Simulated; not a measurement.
# Cu8O: normal modes, part 2 of 3

Aim: for Cu8O, relax the cell and get the zone-centre phonons.

DFT r2SCAN, scalar-relativistic, plane waves, PAW.

**4. The undisturbed cell**

The input, input.yaml:

```yaml
crystal:
  lattice:
    - [3.0686082194, -3.0994437208, 0.0]
    - [3.0686082194, 3.0994437208, 0.0]
    - [0.0, 0.0, 5.425415179]
  atoms:
    - { symbol: Cu, position: [0.7901845231, 0.7901845231, 0.5] }
    - { symbol: Cu, position: [0.2098154769, 0.2098154769, 0.5] }
    - { symbol: Cu, position: [0.8123611555, 0.8123611555, 0.0] }
    - { symbol: Cu, position: [0.1876388445, 0.1876388445, 0.0] }
    - { symbol: Cu, position: [0.2772003172, 0.7227996828, 0.2738284765] }
    - { symbol: Cu, position: [0.2772003172, 0.7227996828, 0.7261715235] }
    - { symbol: Cu, position: [0.7227996828, 0.2772003172, 0.7261715235] }
    - { symbol: Cu, position: [0.7227996828, 0.2772003172, 0.2738284765] }
    - { symbol: O, position: [0.5, 0.5, 0.0] }
basis:
  ecutwfc: 500
kpoints:
  mp_grid: { grid: [10, 10, 8] }
hamiltonian:
  xc: r2scan
scf:
  occupations: { method: gaussian, width: 0.15 }
output:
  forces: true
  stress: true
  eigenvalues: true
  write_density: true
  write_potential: true
  elf: true
  volumetric_format: npy
```

On the command line:

```
> dft run input.yaml --threads 2 --pin off --max-ram 5120MiB --backend cpu --events-out ev --progress --plain --runs-dir out
```

Output:

```text
Warning: RAYON_NUM_THREADS=2 ignored (pool sized by the plan → 2); use --threads N
Engine: dft, x86_64-unknown-linux-gnu
Pseudopotentials: kind: paw
Pseudopotential: Cu, paw, valence charge 19, recommended cutoff 500 eV (meta_gga), Cu.paw
Pseudopotential: O, paw, valence charge 6, recommended cutoff 500 eV (meta_gga), O.paw
Functional definition: r2SCAN
  parameter k0 = 0.174
  parameter k1 = 0.065
  parameter a1 = 4.9479
  exchange = r2scan_x(k0 = k0, k1 = k1, a1 = a1)
  correlation = r2scan_c
Crystal: 9 atoms, lattice volume = 103.202 Å³
Basis set: ecut = 500 eV, 2603 PW (Γ), exchange–correlation on 128×128×160 points (64 copies of the dense FFT grid, shifted against one another)
Bands: 95, of which v1, the nominal top of the filled ones, is band 79 counted from 1 (78 counted from 0)
Symmetry: 8 space group operations
Space group: Cmmm (ITA 65), of the structure as read, at distance tolerance 4.7e-5 Å
k-points: 155 of 800
Non-local potential: Cu, projectors of the file, l = 0: 3, l = 1: 2, l = 2: 3, l = 3: 1
Non-local potential: O, projectors of the file, l = 0: 2, l = 1: 2, l = 2: 1
PAW form: soft (Blöchl's): semilocal exchange-correlation on the pseudo side does not see the compensation charge
PAW frozen core: Cu, regenerated for the run's functional (the file was generated under x = pbe(κ = 0.804, μ = 0.2195149727645171), c = pbe(β = 0.06672455060314922))
PAW frozen core: O, regenerated for the run's functional (the file was generated under x = pbe(κ = 0.804, μ = 0.2195149727645171), c = pbe(β = 0.06672455060314922))
PAW one-centre angular grid: Cu, 590 points (default); XC on 160 Gauss nodes
PAW one-centre angular grid: O, 302 points (default); XC on 160 Gauss nodes
Initial density: superposition of atomic densities (neutral atoms: chi_scale 0, normalization atom), corrected by the library's trained network
Initial wavefunctions: pseudopotential atomic-orbital guess
Functional: x = r2scan, c = r2scan; τ floored in thin density (d = 2e-4 eV/Å³)
SCF iter   1: F=—  HF=-53616.450439 eV  |F-HF|=—  |Δ(HF+E_count)|=         —  Δρ=4.27e-2  dr2=1.09e0  dr2_τ=4.42e-2  ethr=1.77e-3  ⟨swp⟩=5.0  Hψ=45034  notcnv=0  defer=481
preconditioner: auto → Kerker (q_TF=auto, 2.929 Å⁻¹)  [metal: Δε(μ)=0.012 eV  Ē_g=10.937 eV  σ=0.150 eV  W_gap=0.05  n_scr=40 (ndim 8)  ℏωp=35.4 eV  f_vac=0.000  D(μ)=1.72/eV (n_scr^D=6)]
SCF iter   2: F=—  HF=-53616.352489 eV  |F-HF|=—  |Δ(HF+E_count)|=   9.80e-2  Δρ=1.34e-2  dr2=8.07e-2  dr2_τ=1.29e-2  ethr=6.92e-4  ⟨swp⟩=2.0  Hψ=24477  notcnv=0  defer=1477
SCF iter   3: F=—  HF=-53616.291727 eV  |F-HF|=—  |Δ(HF+E_count)|=   6.08e-2  Δρ=1.02e-2  dr2=8.90e-2  dr2_τ=7.18e-4  ethr=5.11e-5  ⟨swp⟩=2.0  Hψ=26186  notcnv=0  defer=1477
SCF iter   4: F=—  HF=-53616.274307 eV  |F-HF|=—  |Δ(HF+E_count)|=   1.74e-2  Δρ=3.37e-3  dr2=1.08e-2  dr2_τ=2.23e-4  ethr=5.11e-5  ⟨swp⟩=1.0  Hψ=17063  notcnv=0  defer=1467
SCF iter   5: F=—  HF=-53616.274759 eV  |F-HF|=—  |Δ(HF+E_count)|=   4.52e-4  Δρ=2.81e-3  dr2=8.93e-3  dr2_τ=7.35e-5  ethr=6.84e-6  ⟨swp⟩=2.0  Hψ=25489  notcnv=0  defer=1467
SCF iter   6: F=—  HF=-53616.275020 eV  |F-HF|=—  |Δ(HF+E_count)|=   2.60e-4  Δρ=1.15e-3  dr2=2.43e-3  dr2_τ=3.92e-5  ethr=5.65e-6  ⟨swp⟩=2.3  Hψ=18315  notcnv=0  defer=1467
SCF iter   7: F=—  HF=-53616.274873 eV  |F-HF|=—  |Δ(HF+E_count)|=   1.46e-4  Δρ=6.62e-4  dr2=6.08e-4  dr2_τ=1.30e-5  ethr=1.54e-6  ⟨swp⟩=2.0  Hψ=20536  notcnv=0  defer=1467
SCF iter   8: F=—  HF=-53616.274878 eV  |F-HF|=—  |Δ(HF+E_count)|=   4.29e-6  Δρ=5.94e-4  dr2=3.55e-4  dr2_τ=5.01e-6  ethr=3.85e-7  ⟨swp⟩=2.0  Hψ=20016  notcnv=0  defer=1467
SCF iter   9: F=—  HF=-53616.274848 eV  |F-HF|=—  |Δ(HF+E_count)|=   2.93e-5  Δρ=1.80e-4  dr2=4.42e-5  dr2_τ=7.36e-7  ethr=2.24e-7  ⟨swp⟩=2.0  Hψ=18288  notcnv=0  defer=1467
SCF iter  10: F=—  HF=-53616.274851 eV  |F-HF|=—  |Δ(HF+E_count)|=   2.67e-6  Δρ=8.02e-5  dr2=6.91e-6  dr2_τ=1.11e-7  ethr=2.80e-8  ⟨swp⟩=2.0  Hψ=20520  notcnv=0  defer=1467
SCF iter  11: F=—  HF=-53616.274853 eV  |F-HF|=—  |Δ(HF+E_count)|=   1.43e-6  Δρ=1.86e-5  dr2=4.91e-7  dr2_τ=9.32e-9  ethr=4.37e-9  ⟨swp⟩=2.0  Hψ=20349  notcnv=0  defer=1467
SCF iter  12: F=—  HF=-53616.274853 eV  |F-HF|=—  |Δ(HF+E_count)|=   3.74e-7  Δρ=3.31e-5  dr2=7.51e-7  dr2_τ=8.68e-9  ethr=3.11e-10  ⟨swp⟩=2.0  Hψ=23493  notcnv=0  defer=1467
SCF iter  13: F=—  HF=-53616.274853 eV  |F-HF|=—  |Δ(HF+E_count)|=   9.03e-9  Δρ=3.36e-5  dr2=7.17e-7  dr2_τ=5.65e-9  ethr=3.11e-10  ⟨swp⟩=2.0  Hψ=25218  notcnv=0  defer=1467
SCF iter  14: F=—  HF=-53616.274853 eV  |F-HF|=—  |Δ(HF+E_count)|=   1.36e-7  Δρ=1.46e-5  dr2=1.47e-7  dr2_τ=2.53e-9  ethr=3.11e-10  ⟨swp⟩=2.0  Hψ=19392  notcnv=0  defer=1467
SCF iter  15: F=-53616.274853 eV  HF=-53616.274853 eV  |F-HF|=1.90e-8  |Δ(HF+E_count)|=   1.79e-8  Δρ=4.98e-6  dr2=1.97e-8  dr2_τ=3.02e-10  ethr=6.33e-11  ⟨swp⟩=11.4  Hψ=97943  notcnv=0
SCF 1 converged in 15 iterations: F = -53616.274853 eV  dr2 = 1.97e-8
SCF converged after 15 iterations
Free energy (F): -53616.274853 eV
Harris-Foulkes:  -53616.274853 eV  (|F-HF|=1.90e-8)
Internal energy: -53616.255075 eV  (E = F + TS)
E sigma→0 (E₀):  -53616.264964 eV
Entropy (-TS):   -0.019778 eV (-2.198 meV/atom)
Fermi energy:    15.849653 eV
--- Per-component energies (eV) ---
  E_band       = -3167.720815
  E_kinetic    = 2574.165124
  E_local      = -33673.459757  (includes V_loc(G=0)·N_el)
  E_nonlocal   = 3233.842338
  E_hartree    = 14857.813179
  E_xc         = -739.723428
  E_vxc        = -1095.636518  (∫ρ·V_xc dr)
  E_paw        = -13603.274104  (= ΣΔE_a)
  E_vpaw       = -3999.459453  (= ΣTr[D̂ρ^β])
  E_aug_tail   = 0.002212  (compensation charges beyond the density's cutoff)
  E_vtau       = 77.212837  (kinetic-family band-sum trace: ∫τ·v_τ [+ j·A + Jᵃ·Aᵃ] dr)
  E_ewald      = -26263.179835
  E_core_change = -2.440805  (= ΣΔE_core)
  E_smearing   = -0.019778  (= −TS)
  E_closure    = 0.000000  (closes the sum)
  Σ components = -53616.274853   (vs F -53616.274853, Δ=0.00e0)
--- Forces (eV/Å), atoms counted from 1 ---
  atom   1  Cu     0.00542942     0.00000000     0.00000000
  atom   2  Cu    -0.00542942     0.00000000     0.00000000
  atom   3  Cu     0.00653806     0.00000000     0.00000000
  atom   4  Cu    -0.00653806     0.00000000     0.00000000
  atom   5  Cu    -0.00000000     0.00397587    -0.01368628
  atom   6  Cu    -0.00000000     0.00397587     0.01368628
  atom   7  Cu     0.00000000    -0.00397587     0.01368628
  atom   8  Cu    -0.00000000    -0.00397587    -0.01368628
  atom   9  O      0.00000000     0.00000000     0.00000000
  max |Σ_I F_I| component: 8.67e-18 eV/Å
--- Stress (GPa, compression-positive) ---
        0.021260       0.000000       0.000000
        0.000000      -0.125840       0.000000
        0.000000       0.000000       0.024252
  P = ⅓ Tr σ = -0.0268 GPa (-0.268 kbar)
--- Band table (eV; the first three rows and the last of 155) ---
  k-point 0: bands = ["-100.6880", "-100.6779", "-100.5004", "-100.4909", "-100.4900", "-100.4866", "-100.4856", "-100.4836", "-56.6370", "-56.5440", "-56.4912", "-56.4802", "-56.4800", "-56.4727", "-56.3762", "-56.3745", "-56.3574", "-56.3533", "-56.3474", "-56.3388", "-56.3348", "-56.3234", "-56.3227", "-56.3166", "-56.3117", "-56.3111", "-56.2974", "-56.2968", "-56.2855", "-56.2805", "-56.2791", "-56.2790", "-5.6654", "7.2007", "8.2166", "8.3659", "8.4425", "11.1065", "11.2079", "11.2639", "11.3343", "11.4239", "11.6735", "11.9526", "11.9718", "11.9751", "11.9956", "12.1407", "12.3899", "12.4612", "12.6009", "12.6539", "12.6632", "12.7190", "12.7312", "12.8907", "13.0401", "13.0853", "13.1225", "13.1664", "13.1923", "13.2097", "13.5851", "13.5877", "13.5975", "13.6401", "13.7374", "13.7700", "13.7732", "13.8782", "13.9506", "14.0374", "14.1511", "14.1754", "14.3204", "14.4073", "14.7693", "14.9119", "15.5517", "16.3754", "17.9283", "18.7384", "19.8544", "21.5963", "21.6630", "22.3031", "22.5536", "22.8654", "23.2973", "23.9497", "24.1335", "25.2650", "26.4735", "27.1642", "28.4888"]
  k-point 1: bands = ["-100.6880", "-100.6779", "-100.5004", "-100.4909", "-100.4899", "-100.4866", "-100.4856", "-100.4836", "-56.6370", "-56.5440", "-56.4911", "-56.4800", "-56.4799", "-56.4726", "-56.3759", "-56.3740", "-56.3576", "-56.3528", "-56.3477", "-56.3388", "-56.3350", "-56.3236", "-56.3230", "-56.3163", "-56.3117", "-56.3110", "-56.2981", "-56.2966", "-56.2854", "-56.2806", "-56.2791", "-56.2791", "-5.6646", "7.1593", "8.3158", "8.3741", "8.4684", "10.8482", "11.2362", "11.2866", "11.4355", "11.4970", "11.6235", "11.9283", "11.9739", "11.9898", "12.0237", "12.1167", "12.3767", "12.4761", "12.5756", "12.6157", "12.6800", "12.7283", "12.7721", "12.8748", "13.0470", "13.0703", "13.1165", "13.1336", "13.1706", "13.2399", "13.4950", "13.5414", "13.5816", "13.7138", "13.7336", "13.7437", "13.7617", "13.8766", "13.8966", "14.0180", "14.0643", "14.1182", "14.2073", "14.5311", "14.8980", "15.0003", "15.7466", "16.2261", "18.4216", "18.7989", "19.7905", "21.1253", "21.2751", "21.5754", "22.9597", "23.4365", "23.5202", "23.8442", "24.9450", "25.1829", "26.5388", "27.0977", "27.7407"]
  k-point 2: bands = ["-100.6880", "-100.6779", "-100.5003", "-100.4909", "-100.4899", "-100.4866", "-100.4857", "-100.4836", "-56.6369", "-56.5440", "-56.4909", "-56.4797", "-56.4796", "-56.4725", "-56.3751", "-56.3730", "-56.3582", "-56.3516", "-56.3483", "-56.3388", "-56.3354", "-56.3241", "-56.3240", "-56.3156", "-56.3116", "-56.3109", "-56.3001", "-56.2961", "-56.2853", "-56.2808", "-56.2793", "-56.2791", "-5.6625", "7.0758", "8.3943", "8.5339", "8.5732", "10.4081", "11.3156", "11.3389", "11.5005", "11.5007", "11.6428", "11.8644", "12.0294", "12.0315", "12.0488", "12.1069", "12.3417", "12.5032", "12.5285", "12.5332", "12.7118", "12.7313", "12.8426", "12.8485", "12.9279", "13.0462", "13.0622", "13.1537", "13.2081", "13.2924", "13.3563", "13.4166", "13.5488", "13.6454", "13.7219", "13.8023", "13.8194", "13.8377", "13.8721", "13.8999", "13.9545", "13.9691", "14.2285", "14.7042", "14.8679", "14.9178", "16.2476", "16.5505", "18.9546", "19.4145", "19.6556", "19.9470", "20.7743", "21.5556", "21.8557", "24.0000", "24.2176", "25.2102", "25.2542", "25.3624", "26.3317", "26.7529", "27.4636"]
  k-point 154: bands = ["-100.6878", "-100.6780", "-100.4942", "-100.4910", "-100.4900", "-100.4892", "-100.4865", "-100.4861", "-56.6369", "-56.5434", "-56.4909", "-56.4830", "-56.4808", "-56.4677", "-56.3835", "-56.3823", "-56.3599", "-56.3519", "-56.3254", "-56.3229", "-56.3211", "-56.3169", "-56.3149", "-56.3119", "-56.3112", "-56.3090", "-56.3078", "-56.3004", "-56.2959", "-56.2952", "-56.2906", "-56.2879", "-5.6173", "8.0831", "8.1631", "8.3950", "10.5475", "10.5562", "10.7927", "10.7942", "11.3269", "11.4663", "11.6174", "11.8495", "11.9382", "12.0494", "12.2639", "12.2670", "12.2938", "12.3232", "12.4251", "12.5490", "12.5614", "12.5677", "12.6051", "12.7647", "12.7902", "12.8971", "12.9203", "12.9906", "13.2422", "13.2731", "13.4993", "13.5427", "13.5706", "13.7643", "13.7903", "13.8638", "13.8912", "13.9460", "13.9728", "14.0950", "14.1544", "14.1952", "14.2736", "14.2814", "14.4195", "14.5704", "14.5742", "14.6727", "16.3767", "17.5167", "17.7688", "18.7813", "24.0084", "24.4772", "25.0677", "25.3829", "25.5962", "25.9616", "26.6544", "28.3116", "28.8874", "29.0015", "29.0682"]
```

Run time: 2.3 min. Hardware: 2 threads of Oxide Virtual Turin-like (Zen 5), shared host; peak memory 1.5 GiB.

The maps below are laid out on this run's own conventional cell (a, b, c = 6.137, 6.199, 5.425 Å).

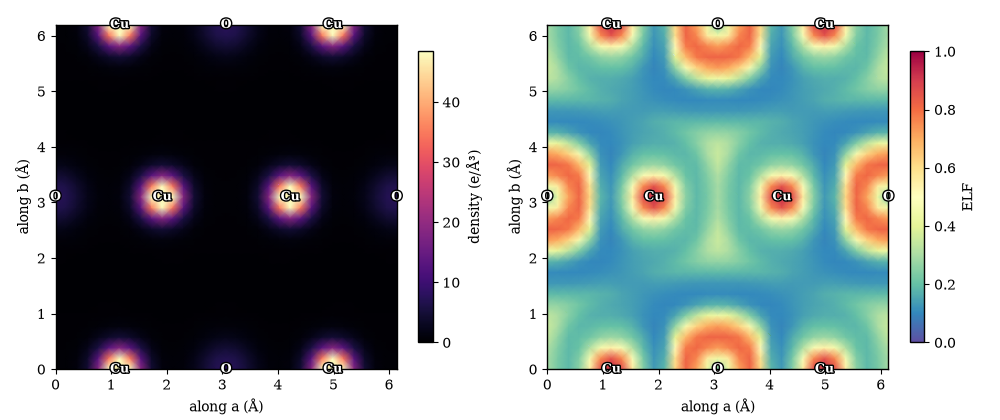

Density (left) and ELF (right) in a lattice plane of the grid's cell (edges 6.14 and 6.20 Å, at 0.000 of the third edge), which holds Cu and O. Only atoms in the plane are labelled; the density scale stops at 48.43 e/Å³. Both are smooth fields of the valence electrons: close to the nuclei they are not physical.

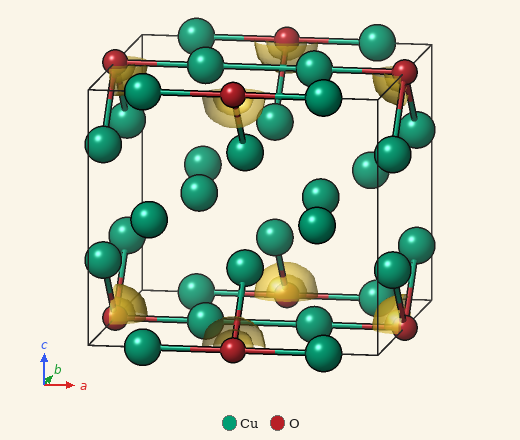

Surface of ELF = 0.76, drawn in one cell.

Maxima of ELF outside the ion cores: 0.82 in the shell around O, 0.6 Å from O.

Reference values: F = -53616.2749 eV; pressure -0.03 GPa; largest force 0.014 eV/Å; gap on the mesh none (metal).

[end of part 2 of 3]
